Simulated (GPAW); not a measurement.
# Near-edge structure at the N K edge of Ti3AlN (Pm-3m), part 2 of 3

Aim: the near-edge shape at the N K edge of Ti3AlN (Pm-3m), and what the core hole does to it.

GPAW 26.7.0; X-ray absorption from dipole matrix elements to empty bands, plane-wave PAW LDA.

So far. Step 2 (Ground state of the crystal): The mesh shows no gap, so the system is treated as a metal and the core electron is put at the Fermi level (neutral cell). Step 3 (Spectrum without a core hole, N atom 5): Main maxima below 24 eV (height): 0.5 eV (0.91), 2.9 eV (2.09), 4.9 eV (1.66), 8.1 eV (1.46), 13.8 eV (1.30) and 19.2 eV (0.88).

### Step 5. Spectrum with XCH, N atom 5

The holes are 7.1 Å apart. In GPAW the data set carries the hole's charge, so charge=0 means a charged cell and charge=-1 a neutral one. The excited electron is kept in the cell, where it fills the lowest empty states and screens the hole. After the field has converged, empty bands are computed with the density fixed and the dipole matrix elements are summed.

The input, xas.py:

```python
import numpy as np
from ase import Atoms
from ase.parallel import parprint, paropen
from gpaw import GPAW, PW, FermiDirac, Mixer, MixerDif, setup_paths
from gpaw.test import gen
setup_paths.insert(0, '.')
gen('N', name='fch1s', xcname='LDA', corehole=(1, 0, 1), write_xml=True)
from gpaw.mpi import world
world.barrier()

atoms = Atoms('Ti12Al4N4',
    cell=[[4.11700859, 4.11700859, 4.11700859],
     [-4.11700859, 4.11700859, -4.11700859],
     [-4.11700859, 4.11700859, 4.11700859]],
    scaled_positions=[[0.25, 0, 0.25],
     [0.75, 0.5, 0.25],
     [0.25, 0.5, 0.75],
     [0.75, 0, 0.75],
     [0.5, 0.25, 0.75],
     [0, 0.75, 0.75],
     [0.5, 0.75, 0.25],
     [0, 0.25, 0.25],
     [0.25, 0.75, 0],
     [0.75, 0.25, 0],
     [0.25, 0.25, 0.5],
     [0.75, 0.75, 0.5],
     [0, 0, 0],
     [0.5, 0.5, 0],
     [0, 0.5, 0.5],
     [0.5, 0, 0.5],
     [0.5, 0, 0],
     [0, 0.5, 0],
     [0.5, 0.5, 0.5],
     [0, 0, 0.5]],
    pbc=True)
atoms.calc = calc = GPAW(legacy_gpaw=True, mode=PW(500), xc='LDA', setups={16: 'fch1s'},
    kpts={'size': (4, 4, 4), 'gamma': True}, occupations=FermiDirac(0.1),
    charge=-1, mixer=Mixer(0.1, 5, 50), maxiter=150,
    convergence={'density': 0.0001}, txt='scf.txt')
energy = atoms.get_potential_energy() + calc.get_reference_energy()
ef = calc.get_fermi_level()
out = dict(energy=energy, fermi=ef, forces=atoms.get_forces().tolist())
parprint(f'all-electron energy {energy:.4f} eV, Fermi level {ef:.4f} eV')
ev = np.array([[calc.get_eigenvalues(k, s) for k in range(len(calc.get_ibz_k_points()))] for s in range(calc.get_number_of_spins())])
out['homo'], out['lumo'], out['counts'] = ev[ev < ef].max(), ev[ev > ef].min(), sorted(set((ev < ef).sum((0, 2)).tolist()))
out['filled'] = (ev[:, 0] < ef).sum(1).tolist()

from ase.units import Ha
from gpaw.xas import dipole_matrix_elements
nb = int(calc.get_number_of_electrons() / 2) + 229
top, nb = nb, nb + 8 + nb // 12
nscf = calc.fixed_density(kpts={'size': (5, 5, 5), 'gamma': True}, nbands=nb,
    convergence={'bands': top, 'eigenstates': 1e-5}, maxiter=60, txt='nscf.txt')
cell = atoms.cell.array
ops = [cell.T @ U.T @ np.linalg.inv(cell.T) for U in nscf.wfs.kd.symmetry.op_scc]
E = np.arange(-6, 34, 0.1)
fwhm = np.interp(E, [4, 25], [0.9, 3.5])
Y, X, zero, highest = 0, 0, 1e9, 1e9
for spin in range(nscf.get_number_of_spins()):
    wfs = nscf.wfs
    A = dipole_matrix_elements(wfs.setups[16])
    eps = np.zeros((wfs.kd.nibzkpts, nb))
    d = np.zeros((3, A.shape[1], wfs.kd.nibzkpts, nb), complex)
    for kpt in wfs.kpt_u:
        if kpt.s == spin and 16 in kpt.P_ani:
            eps[kpt.k] = kpt.eps_n * Ha
            d[:, :, kpt.k] = (kpt.weight * wfs.nspins / 2) ** 0.5 * np.inner(A, kpt.P_ani[16])
    world.sum(eps)
    world.sum(d)
    T = np.einsum('amkn,bmkn->abkn', d, d.conj()).real
    T = sum(np.einsum('ai,ijkn,bj->abkn', R, T, R) for R in ops) / len(ops)
    empty = eps > ef
    zero, highest = min(zero, eps[empty].min()), min(highest, eps[:, top - 1].min())
    lines = [(eps, T, empty)] if spin == 0 else lines + [(eps, T, empty)]
for eps, T, empty in lines:
    f = np.einsum('aakn->akn', T).reshape(3, -1)
    x = eps.ravel() - zero
    w = np.interp(x, E, fwhm) / 2.35482
    g = np.exp(-0.5 * ((E[:, None] - x) / w) ** 2) / (w * (2 * np.pi) ** 0.5)
    Y = Y + (f * empty.ravel()) @ g.T
    X = X + (f * ~empty.ravel()) @ g.T
out.update(E=E.round(2).tolist(), xas=Y.tolist(), xes=X.tolist(), zero=zero, valid=highest - zero, nk=len(eps), nb=nb)
for i in range(0, len(E), 10):
    parprint(f'{E[i]:7.2f}', *(f'{v:10.3e}' for v in Y[:, i]))
import json
with paropen('out.json', 'w') as f:
    json.dump(out, f)
```

Run with:

```sh
> OMP_NUM_THREADS=1 mpirun -n 4 gpaw python xas.py
```

Numbers of over 12 decimals in the logs are rounded to 6 here.

Log:

```text
Input parameters:
  charge: -1
  convergence: {density: 0.0001}
  kpts: {gamma: True,
         size: (4, 4, 4)}
  maxiter: 150
  mixer: {backend: pulay,
          beta: 0.1,
          method: separate,
          nmaxold: 5,
          weight: 50}
  mode: {ecut: 500.0,
         name: pw}
  occupations: {fixmagmom: False,
                name: fermi-dirac,
                width: 0.1}
  setups: {16: fch1s}

Initialize ...

[... PAW data sets ...]

Reference energy: -309867.831468  # eV

Spin-paired calculation

[... convergence settings ...]
Symmetries present (total): 12
  [... symmetry matrices ...]

64 k-points: 4 x 4 x 4 Monkhorst-Pack grid + [1/8,1/8,1/8]
13 k-points in the irreducible part of the Brillouin zone
       k-points in crystal coordinates                weights
   0:     0.00000000    0.00000000    0.00000000          1/64
   1:     0.00000000    0.25000000    0.25000000          6/64
   2:     0.00000000    0.50000000    0.25000000          6/64
   3:     0.00000000    0.50000000    0.50000000          3/64
   4:     0.25000000    0.00000000    0.25000000          6/64
   5:     0.25000000    0.25000000   -0.25000000          2/64
   6:     0.25000000    0.25000000    0.25000000          6/64
   7:     0.25000000    0.50000000    0.00000000         12/64
   8:     0.25000000    0.50000000    0.50000000          6/64
   9:     0.50000000    0.25000000    0.00000000          6/64
          ...
  12:     0.50000000    0.50000000    0.50000000          1/64

Wave functions: Plane wave expansion
  Cutoff energy: 500.000 eV
  Number of coefficients (min, max): 7011, 7164
  Pulay-stress correction: 0.000000 eV/Ang^3 (de/decut=0.000000)
  Using FFTW library
  Wavefunction extrapolation:
    Improved wavefunction reuse through dual PAW basis

Occupation numbers: Fermi-Dirac:
  width: 0.1000  # eV

Eigensolver
   Davidson(niter=2)

Densities:
  Coarse grid: 40*40*40 grid
  Fine grid: 80*80*80 grid
  Total Charge: 0.000000

Density mixing:
  Method: separate
  Backend: pulay
  Linear mixing parameter: 0.1
  old densities: 5
  Width of damping distribution: 1.1
  Damping of long wavelength oscillations: 50

[... Hamiltonian set-up ...]
Number of atoms: 20
Number of atomic orbitals: 188
Number of bands in calculation: 111
Number of valence electrons: 177
Bands to converge: occupied

... initialized

Initializing position-dependent things.

Density initialized from atomic densities
Creating initial wave functions:
  111 bands from LCAO basis set

                          Ti

                     Ti
                       TiAl
                Ti   N    Ti

                    Ti        Ti
           Ti      N Ti Ti   N
               Al        Al
                   Ti

                    TiAl
                   N

Atomic positions and initial magnetic moments

Positions:
   0 Ti     0.000000    2.058504    2.058504    ( 0.0000,  0.0000,  0.0000)
   1 Ti    -0.000000    6.175513    2.058504    ( 0.0000,  0.0000,  0.0000)
   2 Ti    -4.117009    6.175513    2.058504    ( 0.0000,  0.0000,  0.0000)
   3 Ti    -0.000000    6.175513    6.175513    ( 0.0000,  0.0000,  0.0000)
   4 Ti    -2.058504    6.175513    4.117009    ( 0.0000,  0.0000,  0.0000)
   5 Ti    -6.175513    6.175513    0.000000    ( 0.0000,  0.0000,  0.0000)
   6 Ti    -2.058504    6.175513    0.000000    ( 0.0000,  0.0000,  0.0000)
[...]
17 N     -2.058504    2.058504   -2.058504    ( 0.0000,  0.0000,  0.0000)
  18 N     -2.058504    6.175513    2.058504    ( 0.0000,  0.0000,  0.0000)
  19 N     -2.058504    2.058504    2.058504    ( 0.0000,  0.0000,  0.0000)

Unit cell:
           periodic     x           y           z      points  spacing
  1. axis:    yes    4.117009    4.117009    4.117009    40     0.1456
  2. axis:    yes   -4.117009    4.117009   -4.117009    40     0.1456
  3. axis:    yes   -4.117009    4.117009    4.117009    40     0.1456

  Lengths:   7.130868   7.130868   7.130868
  Angles:   70.528779  70.528779 109.471221

Effective grid spacing dv^(1/3) = 0.1634

iter:   1  -203.297247
iter:   2  -184.033748   +0.07  -1.05
iter:   3  -179.007670   -0.23  -1.30
iter:   4  -176.392753   -0.26  -1.42
iter:   5  -178.503342   -0.53  -1.63
iter:   6  -178.292486   -1.10  -1.47
iter:   7  -176.731211   -0.76  -1.52
iter:   8  -176.417541   -2.12  -1.95
iter:   9  -176.390076   -2.30  -2.29
iter:  10  -176.392814c  -2.94  -2.77
iter:  11  -176.392133c  -3.22  -2.99
iter:  12  -176.392158c  -3.75  -3.08
iter:  13  -176.392287c  -3.81  -3.15
iter:  14  -176.392073c  -4.12  -3.34
iter:  15  -176.392106c  -4.58  -3.53
iter:  16  -176.392295c  -4.39  -3.59
iter:  17  -176.392121c  -4.86  -3.81
iter:  18  -176.392129c  -5.13  -4.13c
iter:  19  -176.392166c  -5.38  -4.24c
iter:  20  -176.392169c  -5.59  -4.34c
iter:  21  -176.392150c  -5.71  -4.40c
iter:  22  -176.392172c  -5.93  -4.58c
iter:  23  -176.392170c  -6.13  -4.86c
iter:  24  -176.392177c  -6.26  -4.98c
iter:  25  -176.392176c  -6.45  -5.05c
iter:  26  -176.392176c  -6.77  -5.24c
iter:  27  -176.392177c  -6.94  -5.28c
iter:  28  -176.392180c  -7.13  -5.37c
iter:  29  -176.392181c  -7.28  -5.57c
iter:  30  -176.392182c  -7.44c -5.67c

Converged after 30 iterations.

Dipole moment: (-0.000000, 0.000000, -0.000000) |e|*Ang

Energy contributions relative to reference atoms: (reference = -309867.831468)

Kinetic:       +135.130130
Potential:     -129.036865
External:        +0.000000
XC:            -180.809196
Entropy (-ST):   -0.687226
Local:           -1.332637
SIC:             +0.000000
--------------------------
Free energy:   -176.735795
Extrapolated:  -176.392182

Showing only first 2 kpts
 Kpt  Band  Eigenvalues  Occupancy
  0    86      8.94613    1.22647
  0    87      8.94613    1.22647
  0    88      9.12739    0.41120
  0    89      9.12739    0.41119

  1    86      8.94031    1.25386
  1    87      8.95713    1.17369
  1    88      8.99477    0.98724
[...]
Fermi level: 8.99222

No gap
No difference between direct/indirect transitions

Forces in eV/Ang:
  0 Ti   -0.28279    0.00000    0.00000
  1 Ti    0.00000    0.00000   -0.00000
  2 Ti   -0.00000   -0.00000    0.00000
  3 Ti    0.28279   -0.00000   -0.00000
  4 Ti    0.00000    0.00000   -0.28279
  5 Ti   -0.00000    0.00000    0.00000
  6 Ti   -0.00000   -0.00000    0.28279
[...]
17 N     0.00000    0.00000    0.00000
 18 N    -0.00000   -0.00000    0.00000
 19 N     0.00000    0.00000    0.00000
Scalar-relativistic atomic LDA calculation for N (Nitrogen, Z=7)
Core hole in 1s state (1s occupation: 1.0)
300 radial gridpoints.
|------------------------------------------------|
|------------------------------------------------|
[... the atom generator's iteration count ...]

Energy contributions:
-------------------------
Kinetic:      +38.530757
XC:            -4.452581
Potential:    -72.816894
-------------------------
Total:        -38.738717

state      eigenvalue         ekin         rmax
-----------------------------------------------
1s^1.0 :   -16.643762    23.347388        0.145
2s^2.0 :    -1.332146     3.154276        0.915
2p^3.0 :    -0.925852     2.958273        0.782
-----------------------------------------------
(units: Bohr and Hartree)

Generating PAW setup
Kinetic energy of the core from tauc = 23.362075
Cutoffs:
rc(s)=1.140
rc(p)=1.000
rc(d)=1.090
rc(vbar)=1.120
rc(comp)=1.090
rc(nct)=1.140

Kinetic energy of the core states: 23.347388
Charge: 1.0
Core electrons: 1.0
Valence electrons: 5.0
Pseudo-core charge: 0.003881
Shape function alpha=8.417
Pseudo-electron charge 4.904142
state    eigenvalue         norm
--------------------------------
2s(2) :    -1.332146     1.098259
*s    :    -0.332146
2p(3) :    -0.925852     0.901248
*p    :     0.074148
*d    :     0.000000
--------------------------------

Diagonalizing with gridspacing h=0.050

state   all-electron     PAW
-------------------------------
2s:      -1.332146    -1.333594
2p:      -0.925852    -0.929974
*d:                   -0.063788
*f:                   -0.013854
-------------------------------
all-electron energy -310044.2236 eV, Fermi level 8.9922 eV
[...]
31.00  1.047e-04  1.047e-04  1.047e-04
  32.00  1.167e-04  1.167e-04  1.167e-04
  33.00  1.221e-04  1.221e-04  1.221e-04
```

The job ended after 10 min (4 MPI ranks of Arm Neoverse V2, shared host; peak memory 0.88 GiB; 41 min of CPU time).

The N K spectrum, N atom 5, excited-electron core hole (neutral cell) (energy from the lowest empty level; intensity scaled to a mean of 1 over the first 20 eV):

| E (eV) | intensity |
| --- | --- |
| -2.0 | 0.00 |
| -0.5 | 0.21 |
| 1.0 | 0.79 |
| 2.5 | 2.72 |
| 4.0 | 1.25 |
| 5.5 | 1.12 |
| 7.0 | 1.17 |
| 8.5 | 0.79 |
| 10.0 | 0.41 |
| 11.5 | 0.80 |
| 13.0 | 1.26 |
| 14.5 | 0.76 |
| 16.0 | 0.52 |
| 17.5 | 0.77 |
| 19.0 | 0.80 |
| 20.5 | 0.51 |
| 22.0 | 0.39 |
| 23.5 | 0.49 |
| 25.0 | 0.61 |
| 26.5 | 0.65 |
| 28.0 | 0.68 |
| 29.5 | 0.72 |
| 31.0 | 0.84 |

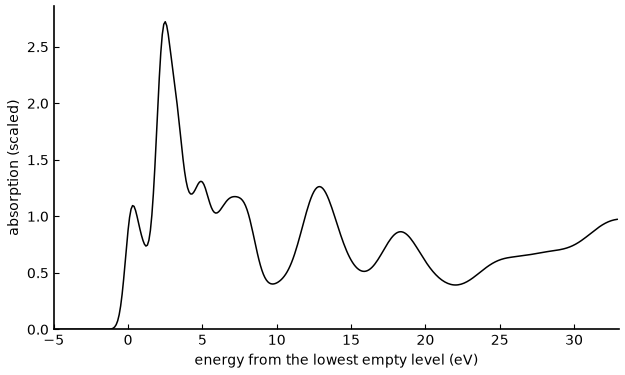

The N K edge, N atom 5, excited-electron core hole (neutral cell): main maxima at 2.5, 4.9 and 12.9 eV.

Main maxima below 24 eV (height): 0.3 eV (1.09), 2.5 eV (2.72), 4.9 eV (1.31), 7.2 eV (1.17), 12.9 eV (1.26) and 18.3 eV (0.86). 

The total-energy difference is 401.76 eV. One term is added: -7.76 eV, since the hole is spin-paired here and a spin-polarised one costs that much less in the free atom (computed apart). The photon energy is then 394.00 eV. The functional leaves an error in such absolute values: in the free atom LDA prices this hole 3.5 eV below PBE (computed apart), and PBE is itself good to a few eV.

### Step 6. Spectrum with HCH, N atom 5

The holes are 7.1 Å apart. The data set carries half a charge, which charge=0 leaves uncompensated but for the background. Half a hole is Slater's transition state, a compromise that weakens the attraction. After the field has converged, empty bands are computed with the density fixed and the dipole matrix elements are summed.

Changed against the first core-hole run: core hole from full to half.

Changes to xas.py since step 5:

```diff
@@ -6,3 +6,3 @@
 setup_paths.insert(0, '.')
-gen('N', name='fch1s', xcname='LDA', corehole=(1, 0, 1), write_xml=True)
+gen('N', name='hch1s', xcname='LDA', corehole=(1, 0, 0.5), write_xml=True)
 from gpaw.mpi import world
@@ -35,5 +35,5 @@
     pbc=True)
-atoms.calc = calc = GPAW(legacy_gpaw=True, mode=PW(500), xc='LDA', setups={16: 'fch1s'},
+atoms.calc = calc = GPAW(legacy_gpaw=True, mode=PW(500), xc='LDA', setups={16: 'hch1s'},
     kpts={'size': (4, 4, 4), 'gamma': True}, occupations=FermiDirac(0.1),
-    charge=-1, mixer=Mixer(0.1, 5, 50), maxiter=150,
+    charge=0, mixer=Mixer(0.1, 5, 50), maxiter=150,
     convergence={'density': 0.0001}, txt='scf.txt')
```

Log:

```text
Input parameters:
  convergence: {density: 0.0001}
  kpts: {gamma: True,
         size: (4, 4, 4)}
  maxiter: 150
  mixer: {backend: pulay,
          beta: 0.1,
          method: separate,
          nmaxold: 5,
          weight: 50}
  mode: {ecut: 500.0,
         name: pw}
  occupations: {fixmagmom: False,
                name: fermi-dirac,
                width: 0.1}
  setups: {16: hch1s}

Initialize ...

[...]
*p    :     0.438380
*d    :     0.000000
--------------------------------

Diagonalizing with gridspacing h=0.050

state   all-electron     PAW
-------------------------------
2s:      -0.978484    -0.979720
2p:      -0.561620    -0.564693
*d:                   -0.000602
*f:                    0.033188
-------------------------------
all-electron energy -310256.3867 eV, Fermi level 8.9427 eV
[...]
32.00  1.217e-04  1.217e-04  1.217e-04
  33.00  1.301e-04  1.301e-04  1.301e-04
[key lines of the parts left out:]
Converged after 30 iterations.
Dipole moment: (-0.000000, 0.000000, -0.000000) |e|*Ang
Free energy:   -171.559550
Fermi level: 8.94272
```

It took 11 min on 4 MPI ranks; peak memory 0.89 GiB; 44 min of CPU time.

| E (eV) | first run | this run |
| --- | --- | --- |
| -2.0 | 0.00 | 0.00 |
| -1.0 | 0.01 | 0.01 |
| 0.0 | 0.88 | 0.72 |
| 1.0 | 0.79 | 0.71 |
| 2.0 | 1.97 | 1.26 |
| 3.0 | 2.30 | 2.28 |
| 4.0 | 1.25 | 1.51 |
| 5.0 | 1.30 | 1.46 |
| 6.0 | 1.03 | 1.11 |
| 7.0 | 1.17 | 1.16 |
| 8.0 | 1.06 | 1.27 |
| 9.0 | 0.52 | 0.69 |
| 10.0 | 0.41 | 0.41 |
| 11.0 | 0.59 | 0.48 |
| 12.0 | 1.04 | 0.83 |
| 13.0 | 1.26 | 1.24 |
| 14.0 | 0.96 | 1.14 |
| 15.0 | 0.61 | 0.76 |
| 16.0 | 0.52 | 0.51 |
| 17.0 | 0.66 | 0.55 |
| 18.0 | 0.85 | 0.77 |
| 19.0 | 0.80 | 0.86 |
| 20.0 | 0.60 | 0.69 |
| 21.0 | 0.45 | 0.50 |
| 22.0 | 0.39 | 0.40 |
| 23.0 | 0.44 | 0.40 |
| 24.0 | 0.54 | 0.47 |
| 25.0 | 0.61 | 0.54 |
| 26.0 | 0.64 | 0.58 |
| 27.0 | 0.66 | 0.60 |
| 28.0 | 0.68 | 0.62 |
| 29.0 | 0.70 | 0.64 |
| 30.0 | 0.75 | 0.67 |
| 31.0 | 0.84 | 0.74 |
| 32.0 | 0.93 | 0.84 |

Against the first run the r.m.s. difference is 17 %. A shift of +0.2 eV leaves 10 %. The highest intensity below 16 eV goes from 2.5 eV (2.72) to 2.7 eV (2.45).

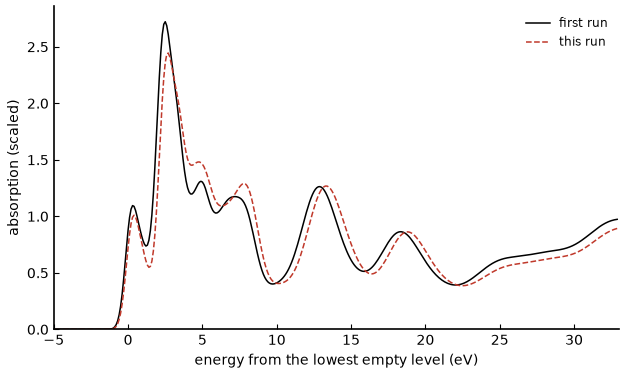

The effect of the change (core hole from full to half).

### Step 7. Excitation energy, N atom 5

With the excited electron kept in the cell the system stays neutral, and the energy difference is an excitation energy by itself. In a small cell that electron takes up a good share of the lowest empty band, or all of one, which shifts the value from the true onset. Here the hole and the electron are spin-polarised, as in the real final state.

Changed against the first core-hole run: core hole from spin-paired to spin-polarised.

The input, scf.py:

```python
import numpy as np
from ase import Atoms
from ase.parallel import parprint, paropen
from gpaw import GPAW, PW, FermiDirac, Mixer, MixerDif, setup_paths
from gpaw.test import gen
setup_paths.insert(0, '.')
gen('N', name='fch1s', xcname='LDA', corehole=(1, 0, 1), write_xml=True)
from gpaw.mpi import world
world.barrier()

atoms = Atoms('Ti12Al4N4',
    cell=[[4.11700859, 4.11700859, 4.11700859],
     [-4.11700859, 4.11700859, -4.11700859],
     [-4.11700859, 4.11700859, 4.11700859]],
    scaled_positions=[[0.25, 0, 0.25],
     [0.75, 0.5, 0.25],
     [0.25, 0.5, 0.75],
     [0.75, 0, 0.75],
     [0.5, 0.25, 0.75],
     [0, 0.75, 0.75],
     [0.5, 0.75, 0.25],
     [0, 0.25, 0.25],
     [0.25, 0.75, 0],
     [0.75, 0.25, 0],
     [0.25, 0.25, 0.5],
     [0.75, 0.75, 0.5],
     [0, 0, 0],
     [0.5, 0.5, 0],
     [0, 0.5, 0.5],
     [0.5, 0, 0.5],
     [0.5, 0, 0],
     [0, 0.5, 0],
     [0.5, 0.5, 0.5],
     [0, 0, 0.5]],
    magmoms=[0.0, 0.0, 0.0, 0.0, 0.0, 0.0, 0.0, 0.0, 0.0, 0.0, 0.0, 0.0, 0.0, 0.0, 0.0, 0.0, 1.0, 0.0, 0.0, 0.0],
    pbc=True)
atoms.calc = calc = GPAW(legacy_gpaw=True, mode=PW(500), xc='LDA', setups={16: 'fch1s'},
    kpts={'size': (4, 4, 4), 'gamma': True}, occupations=FermiDirac(0.1),
    charge=-1, mixer=MixerDif(0.1, 5, 50), maxiter=150,
    convergence={'density': 0.0001}, txt='scf.txt')
energy = atoms.get_potential_energy() + calc.get_reference_energy()
ef = calc.get_fermi_level()
out = dict(energy=energy, fermi=ef, forces=atoms.get_forces().tolist(), magmoms=atoms.get_magnetic_moments().tolist())
parprint(f'all-electron energy {energy:.4f} eV, Fermi level {ef:.4f} eV')
ev = np.array([[calc.get_eigenvalues(k, s) for k in range(len(calc.get_ibz_k_points()))] for s in range(calc.get_number_of_spins())])
out['homo'], out['lumo'], out['counts'] = ev[ev < ef].max(), ev[ev > ef].min(), sorted(set((ev < ef).sum((0, 2)).tolist()))
out['filled'] = (ev[:, 0] < ef).sum(1).tolist()
import json
with paropen('out.json', 'w') as f:
    json.dump(out, f)
```

Run with:

```sh
> OMP_NUM_THREADS=1 mpirun -n 4 gpaw python scf.py
```

Log:

```text
Input parameters:
  charge: -1
  convergence: {density: 0.0001}
  kpts: {gamma: True,
         size: (4, 4, 4)}
  maxiter: 150
  mixer: {backend: pulay,
          beta: 0.1,
          method: difference,
          nmaxold: 5,
          weight: 50}
  mode: {ecut: 500.0,
         name: pw}
  occupations: {fixmagmom: False,
                name: fermi-dirac,
                width: 0.1}
  setups: {16: fch1s}

[...]
2s(2) :    -1.332146     1.098259
*s    :    -0.332146
2p(3) :    -0.925852     0.901248
*p    :     0.074148
*d    :     0.000000
--------------------------------

Diagonalizing with gridspacing h=0.050

state   all-electron     PAW
-------------------------------
2s:      -1.332146    -1.333594
2p:      -0.925852    -0.929974
*d:                   -0.063788
*f:                   -0.013854
-------------------------------
all-electron energy -310052.1459 eV, Fermi level 8.9931 eV
[key lines of the parts left out:]
Converged after 31 iterations.
Dipole moment: (-0.000000, 0.000000, -0.000000) |e|*Ang
Free energy:   -184.657695
Fermi level: 8.99313
```

Wall time 7.4 min (4 MPI ranks); peak memory 0.92 GiB; 29 min of CPU time.

The total-energy difference is 393.84 eV.

(Part 2 of 3 ends here.)

[Banner, clock and machine lines of the logs are left out without a mark of their own.]

[Logs are printed without paths, hosts, clocks, repeated set-up lines and the standing remarks that a program may print on its own settings, such as how far it seeks lower states.]

[Hosts, paths, dates, database ids (printed as entryN), source tags and the programs' standing remarks are cut or masked in the printed files.]

[Lists of maxima count a maximum above −3 eV only where it reaches 4 % of the highest in the window and stands out from its surroundings by 2 % of it (1.5 % where it reaches 55 %); shoulders and weaker maxima are passed over, and of the rest the first, up to two pre-edge ones and the few strongest are named.]
